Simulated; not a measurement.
# BH₂+ (singlet): one geometry, many settings at angle H2–B1–H3 = 142.4°

Aim: run BH₂+ (singlet) at one geometry under a spread of methods and options, and see what each costs and gives.

The runs use an electronic-structure code, Gaussian basis; the settings change from run to run.

7 further runs of the same task are left out: 1 for a known fault of the program, 4 that didn't finish, 2 set aside as unsound or not needed.

## Step 1: The geometry

The geometry derives from a PBE0/def2-TZVP stationary point (not a proven minimum). One angle is set to the value named; bond lengths are kept.

3 atoms, charge 1, spin multiplicity 1.

Atoms are counted from 1 here; the program's logs count them from 0.

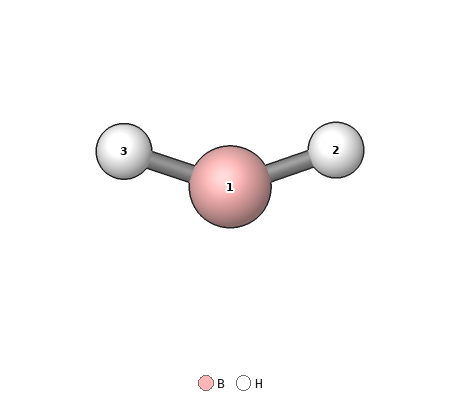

The geometry (boron pink, hydrogen white); atoms are numbered from 1 in the order of the file.

## Step 2: MRCISD+Q(relaxed)(4,6)/6-31G*

Contents of in.yaml:

```yaml
crystal:
  periodic: [false, false, false]
  atoms:
    - {symbol: B, position_ang: [-0.059723, 0.000000, 0.000000]}
    - {symbol: H, position_ang: [0.320287, 0.000000, -1.116271]}
    - {symbol: H, position_ang: [0.320287, 0.000000, 1.116271]}
basis:
  gaussian: {orbitals: "6-31G*"}
total_charge: 1
correlation: {method: fic_mrcisd_q_relaxed, electrons: outside_noble_gas, active_space: {window: {electrons: 4, orbitals: 6}, states: [{multiplicity: 1, weights: [1, 0.5]}, {multiplicity: 3, weights: [1]}]}}
```

Started as:

```console
$ dft run in.yaml --threads 1 --pin off --events-out ev --progress --plain --max-ram 2393MiB
```

Standard output, cut to the lines that bear on the results:

```text
Functional definition: HF
  name "HF"
  cite "Fock, Z. Phys. 61, 126 (1930) doi:10.1007/BF01340294"
  parent pbe
[...]
324 factors; integrals over basis functions are off by at most 2.4e-7 eV
[...]
mean field -692.58027889 eV, -25.4518558013 hartree, gradient 1.7e-6 eV, S^2 0.000000; 0 other end points of the search recorded, 0 dependent functions left out
reference -692.58027889 eV, -25.4518558013 hartree; 3, 3 occupied and 16, 16 virtual orbitals, 324 factors
state -693.61301692 eV, -25.4898082241 hartree
state -687.35640756 eV, -25.2598820710 hartree
contracted CI cycle   1: correlation 0.00000000 eV, 0.0000000000 hartree, residual 7.23e0 eV
contracted CI cycle   2: correlation -0.71156724 eV, -0.0261496138 hartree, residual 1.67e0 eV
contracted CI cycle   3: correlation -0.74802781 eV, -0.0274895150 hartree, residual 4.69e-1 eV
contracted CI cycle   4: correlation -0.75104837 eV, -0.0276005186 hartree, residual 1.56e-1 eV
contracted CI cycle   5: correlation -0.75140380 eV, -0.0276135805 hartree, residual 5.94e-2 eV
contracted CI cycle   6: correlation -0.75145195 eV, -0.0276153500 hartree, residual 1.96e-2 eV
contracted CI cycle   7: correlation -0.75145708 eV, -0.0276155385 hartree, residual 6.05e-3 eV
contracted CI cycle   8: correlation -0.75145765 eV, -0.0276155594 hartree, residual 1.98e-3 eV
contracted CI cycle   9: correlation -0.75145771 eV, -0.0276155613 hartree, residual 6.53e-4 eV
[...]
contracted CI cycle   5: correlation -0.74206034 eV, -0.0272702147 hartree, residual 6.15e-2 eV
contracted CI cycle   6: correlation -0.74212436 eV, -0.0272725671 hartree, residual 2.23e-2 eV
contracted CI cycle   7: correlation -0.74213216 eV, -0.0272728540 hartree, residual 7.86e-3 eV
contracted CI cycle   8: correlation -0.74213332 eV, -0.0272728964 hartree, residual 2.75e-3 eV
contracted CI cycle   9: correlation -0.74213346 eV, -0.0272729016 hartree, residual 1.09e-3 eV
contracted CI cycle  10: correlation -0.74213348 eV, -0.0272729023 hartree, residual 4.44e-4 eV
state -687.35640756 eV, -25.2598820710 hartree; corrected -688.10894342 eV, -25.2875372538 hartree
state -688.19526883 eV, -25.2907096542 hartree
contracted CI cycle   1: correlation 0.00000000 eV, 0.0000000000 hartree, residual 6.75e0 eV
contracted CI cycle   2: correlation -0.71750563 eV, -0.0263678457 hartree, residual 1.41e0 eV
contracted CI cycle   3: correlation -0.74993119 eV, -0.0275594628 hartree, residual 3.88e-1 eV
contracted CI cycle   4: correlation -0.75255750 eV, -0.0276559779 hartree, residual 1.17e-1 eV
contracted CI cycle   5: correlation -0.75283741 eV, -0.0276662646 hartree, residual 3.99e-2 eV
contracted CI cycle   6: correlation -0.75287111 eV, -0.0276675029 hartree, residual 1.60e-2 eV
contracted CI cycle   7: correlation -0.75287617 eV, -0.0276676888 hartree, residual 6.27e-3 eV
contracted CI cycle   8: correlation -0.75287688 eV, -0.0276677151 hartree, residual 2.07e-3 eV
contracted CI cycle   9: correlation -0.75287697 eV, -0.0276677184 hartree, residual 7.98e-4 eV
state -688.19526883 eV, -25.2907096542 hartree; corrected -688.95901179 eV, -25.3187766902 hartree
Total energy: -690.95481534 eV, -25.3921211176 hartree
```

It took 3.2 s on 1 thread of Intel Xeon at 2.50GHz, shared host.

From the report: 65 determinants; active occupations (of the averaged states) 1.95, 1.39, 0.61, 0.03, 0.01, 0.01.

## Step 3: BCCD(T) on UHF/cc-pVTZ

Contents of in.yaml:

```yaml
crystal:
  periodic: [false, false, false]
  atoms:
    - {symbol: B, position_ang: [-0.059723, 0.000000, 0.000000]}
    - {symbol: H, position_ang: [0.320287, 0.000000, -1.116271]}
    - {symbol: H, position_ang: [0.320287, 0.000000, 1.116271]}
basis:
  gaussian: {orbitals: cc-pVTZ, point_charges: [{charge: -1.00, position_ang: [4.786, 0.524, -0.555]}]}
total_charge: 1
magnetization: {spin_polarized: true, initial_magnetization: 0}
correlation: {method: bccd_t, electrons: outside_noble_gas, diis_vectors: 12}
scf: {lower_state_search: off}
```

Same command.

Standard output, cut to the lines that bear on the results:

```text
Functional definition: HF
  name "HF"
  cite "Fock, Z. Phys. 61, 126 (1930) doi:10.1007/BF01340294"
  parent pbe
[...]
323 factors; integrals over basis functions are off by at most 1.1e-3 eV
[...]
mean field -695.72341635 eV, -25.5673639724 hartree, gradient 1.4e-6 eV, S^2 0.000000; 0 other end points of the search recorded, 0 dependent functions left out
1 core orbitals not correlated: weight in the atoms' cores, before any rotation towards them, 1.000 or more for the frozen orbitals, at most 0.000 for the correlated occupied ones
reference -695.72341635 eV, -25.5673639724 hartree; 2, 2 occupied and 55, 55 virtual orbitals, 323 factors
second order -1.89378507 eV of doubles, -0.00000000 eV of singles
cycle   1  -2.22330508 eV  change   -3.3e-1 eV  update   4.0e-2
[...]
cycle   9  -2.36390829 eV  change    1.5e-6 eV  update   1.7e-6
perturbative correction -0.02773610 eV, -0.0010192827 hartree
Total energy: -698.11506073 eV, -25.6552552824 hartree
Checks for a lower state left out: stability, starts, cluster_reference, orbital_swaps, neighbouring_geometries, increment
```

Wall time 2.8 s (1 thread of Intel Xeon at 2.50GHz, shared host).

From the report: ⟨S²⟩ of the determinant 0.000 (pure singlet: 0.00); correlation -2.3916 eV; largest double amplitude 0.06.

## Step 4: CCSD(T) on RHF/6-31G

Contents of in.yaml:

```yaml
crystal:
  periodic: [false, false, false]
  atoms:
    - {symbol: B, position_ang: [-0.059723, 0.000000, 0.000000]}
    - {symbol: H, position_ang: [0.320287, 0.000000, -1.116271]}
    - {symbol: H, position_ang: [0.320287, 0.000000, 1.116271]}
basis:
  gaussian: {orbitals: 6-31G}
total_charge: 1
magnetization: {spin_polarized: false}
correlation: {method: ccsd_t, electrons: all}
scf: {lower_state_search: full}
```

Launched as before.

Standard output, cut to the lines that bear on the results:

```text
Functional definition: HF
  name "HF"
  cite "Fock, Z. Phys. 61, 126 (1930) doi:10.1007/BF01340294"
  parent pbe
[...]
190 factors; integrals over basis functions are off by at most 2.6e-4 eV
[...]
mean field -692.30726346 eV, -25.4418226693 hartree, gradient 3.2e-7 eV, S^2 0.000000; 0 other end points of the search recorded, 0 dependent functions left out
reference -692.30726346 eV, -25.4418226693 hartree; 3, 3 occupied and 10, 10 virtual orbitals, 190 factors
second order -1.01539220 eV of doubles, -0.00000000 eV of singles
cycle   1  -1.27433586 eV  change   -2.6e-1 eV  update   3.8e-2
[...]
cycle   8  -1.39726136 eV  change    3.6e-6 eV  update   1.5e-6
perturbative correction -0.01280881 eV, -0.0004707151 hartree
Total energy: -693.71733362 eV, -25.4936417922 hartree
```

It took 0.63 s on 1 thread of Intel Xeon at 2.50GHz, shared host.

From the report: correlation -1.4101 eV; T1 0.008; largest double amplitude 0.06.

## Step 5: BCCD/def2-SVP

Contents of in.yaml:

```yaml
crystal:
  periodic: [false, false, false]
  atoms:
    - {symbol: B, position_ang: [-0.059723, 0.000000, 0.000000]}
    - {symbol: H, position_ang: [0.320287, 0.000000, -1.116271]}
    - {symbol: H, position_ang: [0.320287, 0.000000, 1.116271]}
basis:
  gaussian: {orbitals: def2-SVP}
total_charge: 1
magnetization: {spin_polarized: true, initial_magnetization: 0}
hamiltonian: {xc: {name: PBE0}}
correlation: {method: bccd, electrons: valence}
output: {forces: true}
```

Launched as before.

Standard output, cut to the lines that bear on the results:

```text
Functional definition: PBE0
  name "PBE0"
  cite "Adamo & Barone, J. Chem. Phys. 110, 6158 (1999) doi:10.1063/1.478522"
  cite "Perdew, Burke & Ernzerhof, Phys. Rev. Lett. 77, 3865 (1996) doi:10.1103/PhysRevLett.77.3865"
  parent pbe
[...]
250 factors; integrals over basis functions are off by at most 7.6e-4 eV
[...]
mean field -694.95957408 eV, -25.5392932870 hartree, gradient 2.8e-7 eV, S^2 0.000000; 0 other end points of the search recorded, 0 dependent functions left out
1 core orbitals not correlated: weight in the atoms' cores, before any rotation towards them, 1.000 or more for the frozen orbitals, at most 0.000 for the correlated occupied ones
reference -691.91994392 eV, -25.4275889387 hartree; 2, 2 occupied and 21, 21 virtual orbitals, 250 factors
second order -1.57470932 eV of doubles, -0.02942474 eV of singles
cycle   1  -1.94159683 eV  change   -3.4e-1 eV  update   3.8e-2
[...]
cycle   9  -2.07468579 eV  change   -6.0e-7 eV  update   7.3e-7
[...]
Total energy: -693.99462971 eV, -25.5038322354 hartree
Atom 0 at    -0.059723     0.000000     0.000000 Å, force     2.078317     0.000000     0.000000 eV/Å
Atom 1 at     0.320287     0.000000    -1.116271 Å, force    -1.039158    -0.000000    -0.787199 eV/Å
Atom 2 at     0.320287     0.000000     1.116271 Å, force    -1.039158     0.000000     0.787199 eV/Å
Dipole moment:    -0.148792    -0.000000    -0.000000 e Å
```

Wall time 2.9 s (1 thread of Intel Xeon at 2.50GHz, shared host).

From the report: ⟨S²⟩ of the determinant 0.000 (pure singlet: 0.00); correlation -2.0747 eV; largest double amplitude 0.06.

## Step 6: CCSDT(Q)/B/6-31++G**

Contents of in.yaml:

```yaml
crystal:
  periodic: [false, false, false]
  atoms:
    - {symbol: B, position_ang: [-0.059723, 0.000000, 0.000000]}
    - {symbol: H, position_ang: [0.320287, 0.000000, -1.116271]}
    - {symbol: H, position_ang: [0.320287, 0.000000, 1.116271]}
basis:
  gaussian: {orbitals: "6-31++G**"}
total_charge: 1
magnetization: {spin_polarized: false}
hamiltonian: {xc: {name: PBE0}, pseudopotentials: {relativity: none}}
correlation: {method: ccsdt_q_b, electrons: valence, diis_vectors: 4}
scf: {lower_state_search: light}
```

Same command.

Standard output, cut to the lines that bear on the results:

```text
Functional definition: PBE0
  name "PBE0"
  cite "Adamo & Barone, J. Chem. Phys. 110, 6158 (1999) doi:10.1063/1.478522"
  cite "Perdew, Burke & Ernzerhof, Phys. Rev. Lett. 77, 3865 (1996) doi:10.1103/PhysRevLett.77.3865"
  parent pbe
[...]
486 factors; integrals over basis functions are off by at most 2.0e-7 eV
[...]
mean field -695.67231458 eV, -25.5654860171 hartree, gradient 8.8e-7 eV, S^2 0.000000; 0 other end points of the search recorded, 0 dependent functions left out
1 core orbitals not correlated: weight in the atoms' cores, before any rotation towards them, 1.000 or more for the frozen orbitals, at most 0.000 for the correlated occupied ones
reference -692.59143022 eV, -25.4522656051 hartree; 2, 2 occupied and 28, 28 virtual orbitals, 486 factors
second order -1.63989132 eV of doubles, -0.03278070 eV of singles
cycle   1  -1.98605212 eV  change   -3.1e-1 eV  update   3.8e-2
[...]
cycle  11  -2.13378573 eV  change    2.5e-7 eV  update   2.3e-7
perturbative correction -0.00032507 eV, -0.0000119461 hartree
Total energy: -694.72554101 eV, -25.5306927304 hartree
```

It took 2.3 s on 1 thread of Intel Xeon at 2.50GHz, shared host.

From the report: correlation -2.1341 eV; T1 0.008; largest double amplitude 0.06. The orbitals are Kohn-Sham ones, so correlation energy and T1 don't compare with those on Hartree-Fock orbitals.

## Step 7: NEVPT4(SD)(2,7)/6-31G

Contents of in.yaml:

```yaml
crystal:
  periodic: [false, false, false]
  atoms:
    - {symbol: B, position_ang: [-0.059723, 0.000000, 0.000000]}
    - {symbol: H, position_ang: [0.320287, 0.000000, -1.116271]}
    - {symbol: H, position_ang: [0.320287, 0.000000, 1.116271]}
basis:
  gaussian: {orbitals: 6-31G}
total_charge: 1
hamiltonian: {pseudopotentials: {relativity: scalar}}
correlation: {method: fic_nevpt4_sd, electrons: outside_noble_gas, active_space: {window: {electrons: 2, orbitals: 7}}}
```

Launched as before.

Standard output:

```text
Functional definition: HF
  name "HF"
  cite "Fock, Z. Phys. 61, 126 (1930) doi:10.1007/BF01340294"
  parent pbe
  exchange = exact_x
  correlation = 0
190 factors; integrals over basis functions are off by at most 2.6e-4 eV
mean field evaluation 1: about -692.1968 eV, gradient 7.8e0 eV
mean field evaluation 2: about -692.1922 eV, gradient 7.8e0 eV
mean field evaluation 4: about -692.4829 eV, gradient 2.7e-1 eV
mean field evaluation 8: about -692.4833 eV, gradient 3.8e-5 eV
mean field -692.48328844 eV, -25.4482914681 hartree, gradient 3.2e-7 eV, S^2 0.000000; 0 other end points of the search recorded, 0 dependent functions left out
reference -692.48328844 eV, -25.4482914681 hartree; 3, 3 occupied and 10, 10 virtual orbitals, 190 factors
state -693.08042505 eV, -25.4702358338 hartree
state -693.08042505 eV, -25.4702358338 hartree; corrected -693.83048113 eV, -25.4977998863 hartree
WARN: 2 active orbitals are nearly empty or full. The corrections depend on them more than the energy does, and are more stable in an active space without them
Total energy: -693.83048113 eV, -25.4977998863 hartree
Relativity: scalar
```

Run time: 3 s. Hardware: 1 thread of Intel Xeon at 2.50GHz, shared host.

From the report: 37 determinants; active occupations 1.97, 0.02, 0.00, 0.00, 0.00, 0.00, 0.00. The report marks this result as in doubt.

## Step 8: FCI/def2-SVP

Contents of in.yaml:

```yaml
crystal:
  periodic: [false, false, false]
  atoms:
    - {symbol: B, position_ang: [-0.059723, 0.000000, 0.000000]}
    - {symbol: H, position_ang: [0.320287, 0.000000, -1.116271]}
    - {symbol: H, position_ang: [0.320287, 0.000000, 1.116271]}
basis:
  gaussian: {orbitals: def2-SVP}
total_charge: 1
correlation: {method: fci, electrons: valence}
output: {forces: true}
```

The command is unchanged.

Standard output, cut to the lines that bear on the results:

```text
Functional definition: HF
  name "HF"
  cite "Fock, Z. Phys. 61, 126 (1930) doi:10.1007/BF01340294"
  parent pbe
[...]
409 factors; integrals over basis functions are off by at most 1.5e-7 eV
[...]
mean field -691.96728516 eV, -25.4293286973 hartree, gradient 2.4e-6 eV, S^2 0.000000; 0 other end points of the search recorded, 0 dependent functions left out
1 core orbitals not correlated: weight in the atoms' cores, before any rotation towards them, 1.000 or more for the frozen orbitals, at most 0.000 for the correlated occupied ones
reference -691.96728516 eV, -25.4293286973 hartree; 2, 2 occupied and 21, 21 virtual orbitals, 409 factors
state -694.02992196 eV, -25.5051292018 hartree
[...]
Total energy: -694.02992196 eV, -25.5051292018 hartree
Atom 0 at    -0.059723     0.000000     0.000000 Å, force     2.058513    -0.000000     0.000000 eV/Å
Atom 1 at     0.320287     0.000000    -1.116271 Å, force    -1.029257     0.000000    -0.810762 eV/Å
Atom 2 at     0.320287     0.000000     1.116271 Å, force    -1.029257    -0.000000     0.810762 eV/Å
Dipole moment:    -0.147511     0.000000    -0.000000 e Å
```

Run time: 2.5 s. Hardware: 1 thread of Intel Xeon at 2.50GHz, shared host.

From the report: 16,633 determinants, symmetry A1.

## Step 9: CISD/aug-cc-pVDZ

Edit in.yaml of step 8 so:

```diff
@@ -7,5 +7,5 @@
 basis:
-  gaussian: {orbitals: def2-SVP}
+  gaussian: {orbitals: aug-cc-pVDZ}
 total_charge: 1
-correlation: {method: fci, electrons: valence}
-output: {forces: true}
+correlation: {active_space: {ras: {orbitals: [3, 0, 38], electrons: 6, max_holes: 2, max_particles: 2}, fixed_orbitals: true}}
+scf: {lower_state_search: off}
```

The command is unchanged.

Standard output:

```text
Functional definition: HF
  name "HF"
  cite "Fock, Z. Phys. 61, 126 (1930) doi:10.1007/BF01340294"
  parent pbe
  exchange = exact_x
  correlation = 0
these checks for a lower state are left out or cut short: stability, starts, cluster_reference, orbital_swaps, neighbouring_geometries, increment
396 factors; integrals over basis functions are off by at most 9.0e-4 eV
mean field evaluation 1: about -692.3226 eV, gradient 8.1e0 eV
mean field evaluation 2: about -692.3208 eV, gradient 8.1e0 eV
mean field evaluation 4: about -692.6320 eV, gradient 2.2e-1 eV
mean field evaluation 8: about -692.6325 eV, gradient 3.8e-4 eV
mean field -692.63248769 eV, -25.4537744395 hartree, gradient 1.1e-6 eV, S^2 0.000000; 0 other end points of the search recorded, 0 dependent functions left out
reference -692.63248769 eV, -25.4537744395 hartree; 3, 3 occupied and 38, 38 virtual orbitals, 396 factors
state -694.70881102 eV, -25.5300779145 hartree
Total energy: -694.70881102 eV, -25.5300779145 hartree
Checks for a lower state left out: stability, starts, cluster_reference, orbital_swaps, neighbouring_geometries, increment
```

It took 2 s on 1 thread of Intel Xeon at 2.50GHz, shared host.

From the report: 5,149 determinants.

## Step 10: CCSDT(Q)/pcseg-2

Contents of in.yaml:

```yaml
crystal:
  periodic: [false, false, false]
  atoms:
    - {symbol: B, position_ang: [-0.059723, 0.000000, 0.000000]}
    - {symbol: H, position_ang: [0.320287, 0.000000, -1.116271]}
    - {symbol: H, position_ang: [0.320287, 0.000000, 1.116271]}
basis:
  gaussian: {orbitals: pcseg-2}
total_charge: 1
magnetization: {spin_polarized: false}
hamiltonian: {xc: {name: r2SCAN}}
correlation: {method: ccsdt_q, electrons: outside_noble_gas}
scf: {lower_state_search: off}
```

The command is unchanged.

Standard output, cut to the lines that bear on the results:

```text
Functional definition: r2SCAN
  name "r2SCAN"
  cite "Furness, Kaplan, Ning, Perdew & Sun, J. Phys. Chem. Lett. 11, 8208 (2020) doi:10.1021/acs.jpclett.0c02405"
  cite "Furness, Kaplan, Ning, Perdew & Sun, J. Phys. Chem. Lett. 11, 9248 (2020) doi:10.1021/acs.jpclett.0c03077"
  parent r2scan
[...]
689 factors; integrals over basis functions are off by at most 2.2e-7 eV
[...]
mean field -696.29214831 eV, -25.5882644868 hartree, gradient 6.6e-6 eV, S^2 0.000000; 0 other end points of the search recorded, 0 dependent functions left out
1 core orbitals not correlated: weight in the atoms' cores, before any rotation towards them, 1.000 or more for the frozen orbitals, at most 0.000 for the correlated occupied ones
reference -692.72143722 eV, -25.4570432743 hartree; 2, 2 occupied and 55, 55 virtual orbitals, 689 factors
second order -1.89913730 eV of doubles, -0.03418860 eV of singles
cycle   1  -2.24737328 eV  change   -3.1e-1 eV  update   4.0e-2
[...]
cycle  11  -2.41322122 eV  change   -1.1e-7 eV  update   2.7e-7
perturbative correction -0.00042603 eV, -0.0000156565 hartree
Total energy: -695.13508447 eV, -25.5457431749 hartree
Checks for a lower state left out: stability, starts, cluster_reference, orbital_swaps, neighbouring_geometries, increment
```

Wall time 9.5 s (1 thread of Intel Xeon at 2.50GHz, shared host).

From the report: correlation -2.4136 eV; T1 0.008; largest double amplitude 0.06. The orbitals are Kohn-Sham ones, so correlation energy and T1 don't compare with those on Hartree-Fock orbitals.

## Step 11: The runs in one table

 † marks a result that the program doubts.

```tsv
level	correlated	functions	energy (eV)	time
MRCISD+Q(relaxed)(4,6)/6-31G* (mean of several states)	outside noble gas	19	-690.9548	3.2 s
BCCD(T) on UHF/cc-pVTZ (beside a point charge)	outside noble gas	58	-698.1151	2.8 s
CCSD(T) on RHF/6-31G	all	13	-693.7173	0.63 s
BCCD/def2-SVP (on PBE0 orbitals)	valence	24	-693.9946	2.9 s
CCSDT(Q)/B/6-31++G** (on PBE0 orbitals)	valence	31	-694.7255	2.3 s
NEVPT4(SD)(2,7)/6-31G (relativity set) †	outside noble gas	13	-693.8305	3 s
FCI/def2-SVP	valence	24	-694.0299	2.5 s
CISD/aug-cc-pVDZ	all	41	-694.7088	2 s
CCSDT(Q)/pcseg-2 (on r2SCAN orbitals)	outside noble gas	58	-695.1351	9.5 s
```

## Step 12: Outcome

| quantity | value |
| --- | --- |
| runs | 9 |
| quickest | CCSD(T) on RHF/6-31G, 0.63 s |
| slowest | CCSDT(Q)/pcseg-2 (on r2SCAN orbitals), 9.5 s |

In words: Total energies in different bases, with other cores or another treatment of relativity can't be set against each other. CCSDT(Q)/pcseg-2 (on r2SCAN orbitals) took 15 times as long as CCSD(T) on RHF/6-31G; the jobs differ in more than the method.
